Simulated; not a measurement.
Below: the Im ε against photon energy of GaN, space group F-43m.

Method: DFT, PBE, plane-wave PAW, default files, scalar-relativistic, independent-particle optical response without local fields. Settings: response mesh 8×8×8, line width 0.15 eV, cutoff 420 eV, fixed occupations. Excitons and phonon-assisted transitions are missing, and so are local fields; PBE gaps are as a rule too small, which pulls the onset down and ε∞ up.

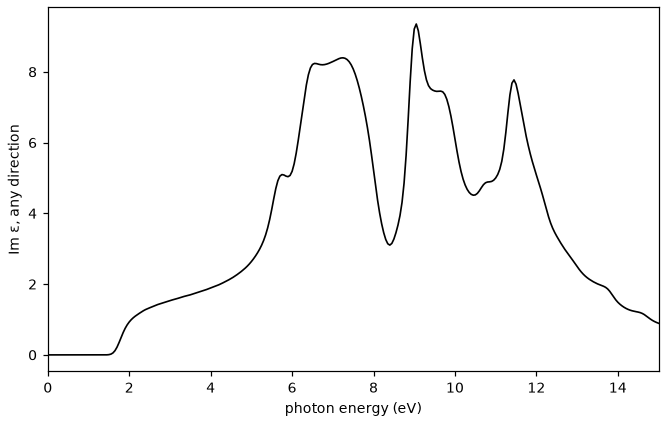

Im ε, any direction, plotted against photon energy.

Question: Read off the main features.

Light drives vertical transitions, so the absorption sets in only above the least direct gap, 1.72 eV, apart from the broadening. The most distinct maxima of the Im ε, any direction lie at 7.25, 9.05 and 11.45 eV, the highest at 9.05 eV. It passes 3 % of its top at 1.75 eV.

Measured cost: 4.5 s on 4 threads of Arm Neoverse N1, shared host (SCF and optical response, PBE, GaN, 2 atoms, k-mesh 9×9×9, cutoff 420 eV, dense mesh 8×8×8).

[Hosts, paths, dates, database ids (printed as entryN), source tags and the programs' standing remarks are cut or masked in the printed files.]
